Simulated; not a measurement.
# GaBO3 (R-3c): V_B-V_O, q = −1, part 2 of 2

How does the lattice of GaBO3 (R-3c) respond to V_B-V_O at charge −1, and which states lie at the filling edge? The model is a cell of 80 host atoms with 1 B and 1 O taken out.

Plane-wave PAW DFT, PBEsol; relaxation and single points of a defect supercell at fixed charge in a uniform background.

So far: The structure; Relaxation, PBEsol.

## Step 3: Levels and charges at this geometry

Level of this step: plane-wave PAW DFT, PBEsol; single point of a charged defect supercell on the structure relaxed with PBEsol.

The relaxed structure is kept and the sampling changed to a 2×2×2 shifted mesh. This run also reports how far each state near the gap is spread.

The sampling is now a 2×2×2 shifted mesh.

The input, qm1.point/input.yaml:

```yaml
crystal:
  checkpoint: "../qm1.relax.run"
  host: checkpoint
total_charge: -1
basis:
  ecutwfc: 420
  xc_grid: 2
hamiltonian:
  xc: pbesol
kpoints:
  mp_grid: { grid: [2, 2, 2], shift: [0.5, 0.5, 0.5] }
scf:
  occupations: { method: fermi_dirac, width: 0.01 }
  max_iter: 60
output:
  forces: true
  eigenvalues: true
  charged_corrections:
    epsilon: [3.9, 3.9, 3.48]
    static_epsilon: [10.39, 10.39, 11.08]
    defect_position: [0.625, 0.549731, 0.200269]
  eigenstates: { localisation: true }
  populations: true
  band_densities: [{ bands: [v1, v1] }, { bands: [c1, c1] }]
  write_density: true
  write_potential: true
  volumetric_format: npy
checkpoint:
  read: "../qm1.relax.run"
  write: "../qm1.point.run"
  compress: false
  write_wavefunctions: false
  write_every: 100000
```

Started as:

```bash
> dft run input.yaml --threads 4 --pin off --max-ram 14131MiB --backend cpu --events-out ev --progress --plain --runs-dir out
```

Numbers of over 12 decimals in the logs are rounded to 6 here.

The log of the run:

```text
[...]
crystal.checkpoint: the structure is that of <dir>, a `relax` run, at its step 7: its result, under pbesol at a charge of -1 e; 78 atoms read, 0 with a starting moment; crystal.structure_sha256 for this input is
[...]
Crystal: 78 atoms, lattice volume = 688.139 Å³
Basis set: ecut = 420 eV, 13447 PW (Γ), exchange–correlation on 150×150×150 points (8 copies of the dense FFT grid, shifted against one another)
Bands: 346, of which v1, the nominal top of the filled ones, is band 268 counted from 1 (267 counted from 0)
Symmetry: 1 space group operations
[...]
k-points: 4 of 8 (time reversal used)
[...]
Stability of the state it starts from, as read at its close in the unpolarized treatment: not read negative (Ritz values of 1 − χ₀K, real part plus size of imaginary part, from 1.1 to 1.3, by its mixing steps under no symmetry)
[...]
iter 1 solved again at ethr=1.30e-6 eV; its pass at ethr=3.10e-3 eV (dr2=6.99e-3 eV) is discarded
[...]
SCF iter   8: F=-88578.032242 eV  HF=-88578.032242 eV  |F-HF|=1.27e-8  |Δ(HF+E_count)|=   1.36e-7  Δρ=1.28e-6  dr2=1.48e-8  ethr=1.87e-11  ⟨swp⟩=11.5  Hψ=9544  notcnv=0
SCF 1 converged in 8 iterations: F = -88578.032242 eV  dr2 = 1.48e-8
[...]
SCF converged after 8 iterations
Free energy (F): -88578.032242 eV
[...]
Internal energy: -88578.032242 eV  (E = F + TS)
E sigma→0 (E₀):  -88578.032242 eV
Fermi energy:    10.155427 eV
[...]
--- Forces (eV/Å), atoms counted from 1 ---
  atom   1  Ga    -0.00245464     0.00172346     0.00468700
  atom   2  Ga    -0.00221109    -0.00137335    -0.00396973
  [... 22 atoms left out ...]
  atom  25  O      0.05136303     0.00600262    -0.00985048
  [... 1 atom left out ...]
  atom  27  O     -0.01972073    -0.03409161    -0.00483069
  atom  28  O      0.00721594    -0.02816910    -0.01223709
  [... 12 atoms left out ...]
  atom  41  Ga    -0.03543936    -0.00376528     0.02766255
  [... 3 atoms left out ...]
  atom  45  O      0.03346310    -0.00289440     0.00215748
  [... 2 atoms left out ...]
  atom  48  O      0.01966733     0.05663391    -0.00224739
  [... 17 atoms left out ...]
  atom  66  O      0.02280627    -0.02093574     0.00662107
  [... 1 atom left out ...]
  atom  68  O     -0.05655462     0.01185528     0.00542661
  [... 1 atom left out ...]
  atom  70  Ga     0.01521637     0.03358681    -0.03426149
  [... 4 atoms left out ...]
  atom  75  O     -0.03276893    -0.04390199     0.01362980
  [... 3 atoms left out ...]
  max |Σ_I F_I| component: 1.13e-5 eV/Å
[...]
F Makov-Payne    = n/a  (the rows are of the electrons' constant alone; dft place-levels tells what screens the charge)
[...]
--- Band table (eV) ---
[...]
[... further k-points left out ...]
--- Löwdin populations: 78 sites ---
  site symbol       q [e]
     0     Ga     11.9830
     1     Ga     11.9828
  [... 22 atoms left out ...]
    24      O      6.6929
  [... 1 atom left out ...]
    26      O      6.4914
    27      O      6.4838
  [... 12 atoms left out ...]
    40     Ga     11.9423
  [... 3 atoms left out ...]
    44      O      6.4913
  [... 2 atoms left out ...]
    47      O      6.4793
  [... 17 atoms left out ...]
    65      O      6.4838
  [... 1 atom left out ...]
    67      O      6.4793
  [... 1 atom left out ...]
    69     Ga     11.9424
  [... 4 atoms left out ...]
    74      O      6.6929
  [... 3 atoms left out ...]
  spilling = 0.004560 (of n_electrons = 536.000000)
--- Band densities, each state counted as filled ---
  window                                       electrons  max residual (eV)  cut levels
  bands: [v1, v1]                               2.000000             2.5e-9           0
  bands: [c1, c1]                               2.000000             2.4e-4           0
```

It took 1.7 min on 4 threads of Arm Neoverse V1, shared host; peak memory 4.4 GiB.

The column dr2 measures how far the density is from self-consistency, as an energy; F and HF (Harris–Foulkes) agree once it is small.

Under PBEsol at a 2×2×2 shifted mesh the largest force component on this structure is 0.06 eV/Å.

States next to the filling edge at the first k-point, on the run's own zero (eigenstates.tsv). The participation number counts the atoms that a state is spread over, of 78; bands count from 0.

| spin | band | energy (eV) | occupation | participation | largest share on | share |
| --- | --- | --- | --- | --- | --- | --- |
| both | 262 | 7.234 | 2.00 | 28.8 | O17 | 0.07 |
| both | 263 | 7.249 | 2.00 | 28.6 | O73 | 0.07 |
| both | 264 | 7.944 | 2.00 | 4.1 | O25 | 0.35 |
| both | 265 | 8.530 | 2.00 | 3.0 | O75 | 0.53 |
| both | 266 | 8.537 | 2.00 | 2.9 | O25 | 0.53 |
| both | 267 | 9.157 | 2.00 | 3.2 | O25 | 0.40 |
| both | 268 | 11.154 | 0.00 | 28.0 | Ga41 | 0.11 |
| both | 269 | 11.870 | 0.00 | 51.2 | Ga41 | 0.05 |
| both | 270 | 12.563 | 0.00 | 23.4 | Ga41 | 0.13 |
| both | 271 | 12.744 | 0.00 | 31.6 | Ga70 | 0.10 |
| both | 272 | 13.072 | 0.00 | 35.0 | Ga50 | 0.09 |

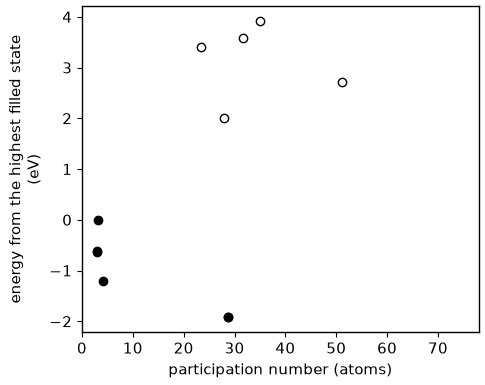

States next to the filling edge at the first k-point: energy against spread. Filled marks are occupied, open marks empty.

Under PBEsol at the first k-point of a 2×2×2 shifted mesh, the highest filled state is spread over 3 of 78 atoms, and the lowest empty one, 2.00 eV above it, is spread over 28 of 78 atoms.

Valence electrons by atom (Löwdin), nearest atoms first, with the excess over far atoms of the same element, which can also hold differences between inequivalent host sites (the log counts sites from 0):

| atom | distance from the centre (Å) | electrons | excess |
| --- | --- | --- | --- |
| O75 | 1.93 | 6.693 | 0.199 |
| O25 | 1.93 | 6.693 | 0.199 |
| Ga41 | 2.61 | 11.942 | -0.041 |
| Ga70 | 2.61 | 11.942 | -0.041 |
| O66 | 2.64 | 6.484 | -0.010 |
| O28 | 2.64 | 6.484 | -0.010 |
| O48 | 2.80 | 6.479 | -0.014 |
| O68 | 2.80 | 6.479 | -0.014 |

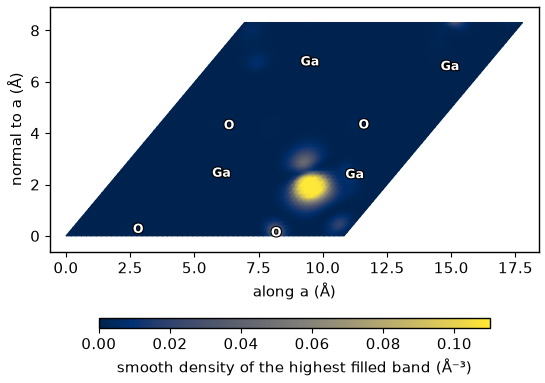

Smooth density of the highest filled band in the ac plane at fractional y = 0.550, through the centre, with atoms of Ga and O within 0.45 Å of it.

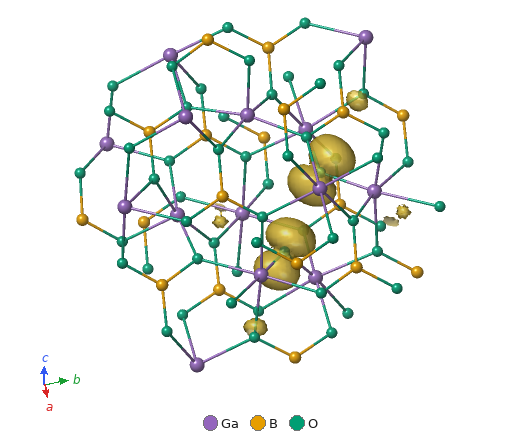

Surface of smooth density of the highest filled band = 0.057 Å⁻³, which holds about 70 % of the integral of its size. Atoms within 5.5 Å of the centre are drawn.

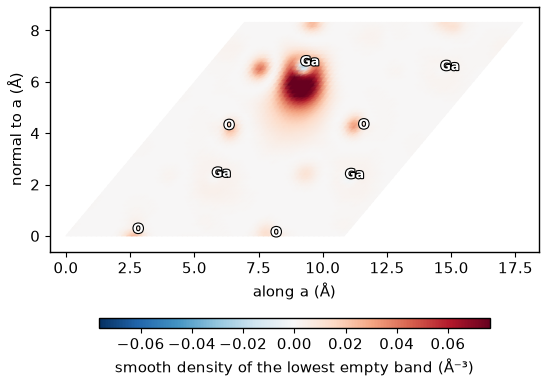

Smooth density of the lowest empty band in the ac plane at fractional y = 0.550, through the centre, with atoms of Ga and O within 0.45 Å of it.

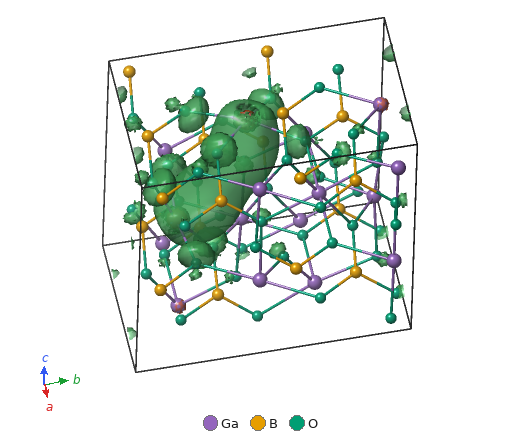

Surfaces of smooth density of the lowest empty band = ±0.02 Å⁻³, which hold about 50 % of the integral of its size. The two colours are the two signs.

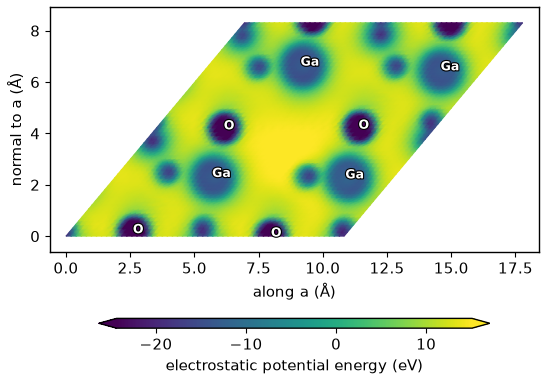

Electrostatic potential energy in the ac plane at fractional y = 0.550, through the centre, with atoms of Ga and O within 0.45 Å of it. With pseudopotentials it is smooth inside the atoms' cores, unlike the true potential.

From the caveats of place-levels on the PBEsol run of this state at a 2×2×2 shifted mesh, each cut to its opening words:

- charge −1: it parts from the run at its places by a charge that spreads by about 2.1 Å along one vector (1.3 Å or more is wide), by its potential at epsilon [3.9, 3.9, [...]
- charge −1: its displacements don't fall off away from the defect: farther atoms stand 0.051 Å off the host's places

## Step 4: What came out

```yaml
charge: −1
total_moment: none, the run has no spin polarisation
energy_gained_in_the_first_finished_relaxation_of_this_state_as_set_up: 4.65 eV, from the randomly displaced start
largest_displacement_from_the_ideal_sites: 0.24 Å
atoms_nearest_to_the_centre: O 1.93, O 1.93, Ga 2.61, Ga 2.61, O 2.64, O 2.64 Å
highest_filled_state_at_the_first_k_point: spread over 3 of 78 atoms
lowest_empty_state_at_the_first_k_point: 2.00 eV above it, spread over 28 of 78 atoms
```

At charge −1 the cell relaxes by 4.65 eV from its start (a figure that depends in part on that start) in its first finished relaxation; after the last one (PBEsol) atoms stand up to 0.24 Å from the ideal sites; at the first k-point the highest filled state is spread over 3 of 78 atoms and the lowest empty one lies 2.00 eV above it. place-levels (PBEsol) holds charge −1 at 0 μB (lowest) and 2 μB (2.06 eV over the lowest), and puts (0/−1) at 1.81 eV and (−1/−2) at 4.07 eV above the valence top, with a gap of 4.17 eV. The energy fell by 4.654 eV from the randomly displaced start; against the sites as typed, Ga70 ends farthest off, by 0.24 Å, once the mean shift is taken out. Against a neutral run at the same places, place-levels reads the difference in charge as wide (2.10 Å where it is widest against the cell, wide from 1.32 Å); the carrier so read can be that of either run. What this leaves open: PBEsol makes the gap too small and tends to spread out bound carriers.

[Logs are printed without paths, hosts, clocks, repeated set-up lines and the standing remarks that a program may print on its own settings, such as how far it seeks lower states.]

[Hosts, paths, dates, database ids (printed as entryN), source tags and the programs' standing remarks are cut or masked in the printed files.]

[A defect's name tells the site on which it was built; relaxed atoms can leave that site.]

[For some hosts the program warned that the k-mesh of the response run may be too coarse for force constants and the static dielectric constant; such warnings are not shown here.]
